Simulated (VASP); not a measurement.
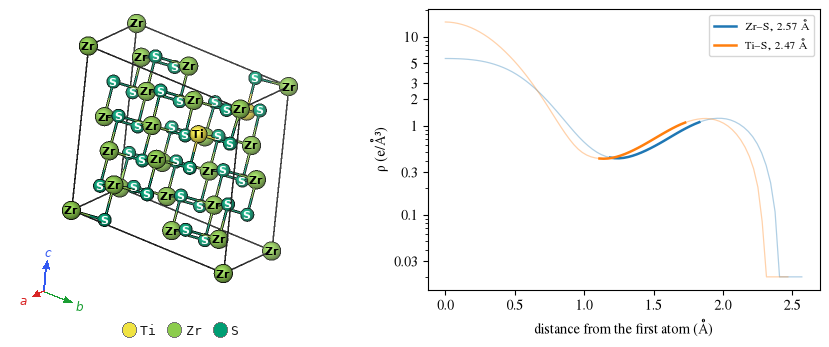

The picture shows: Zr₁₅TiS₃₂ (cell with a defect). Valence charge density (pseudo) along straight lines between neighbouring atoms. Thin, pale parts lie inside the atomic spheres. The structure is drawn too.

Spin-polarised.

Computed with Kohn-Sham DFT of a periodic cell, PBE, VASP PAW PBE potentials, recommended (VASP 6.6.1).

Core electrons are frozen (PAW), and the valence fields are smoothed inside the atomic spheres.

Input

```
SYSTEM = Zr15TiS32
PREC = Accurate
ENCUT = 520
EDIFF = 1E-7
ISMEAR = 0
SIGMA = 0.01
LREAL = Auto
LASPH = .TRUE.
NELM = 150
ALGO = Normal
ISIF = 2
LWAVE = .FALSE.
LCHARG = .TRUE.
ISPIN = 2
MAGMOM = 2 0 0 0 0 0 0 0 0 0 0 0 0 0 0 0 0 0 0 0 0 0 0 0 0 0 0 0 0 0 0 0 0 0 0 0 0 0 0 0 0 0 0 0 0 0 0 0
LORBIT = 11
LMAXMIX = 4
GGA = PE
LELF = .TRUE.
LVHAR = .TRUE.
NBANDS = 226
```

Command:

```sh
cat potpaw_PBE.64/Ti_sv/POTCAR potpaw_PBE.64/Zr_sv/POTCAR potpaw_PBE.64/S/POTCAR > POTCAR
mpirun -np 1 vasp_gam > vasp.out
```

Compare the contacts.

Answer. Zr–S (2.57 Å): ρ at the midpoint is about 0.43 e/Å³.
Ti–S (2.47 Å): ρ is about 0.45 e/Å³ halfway.

Cost: the PBE single point behind this (48 atoms in its input) took 17 min of wall time on one MPI rank of Intel Xeon 6975P-C (Granite Rapids). The host was shared with other jobs.
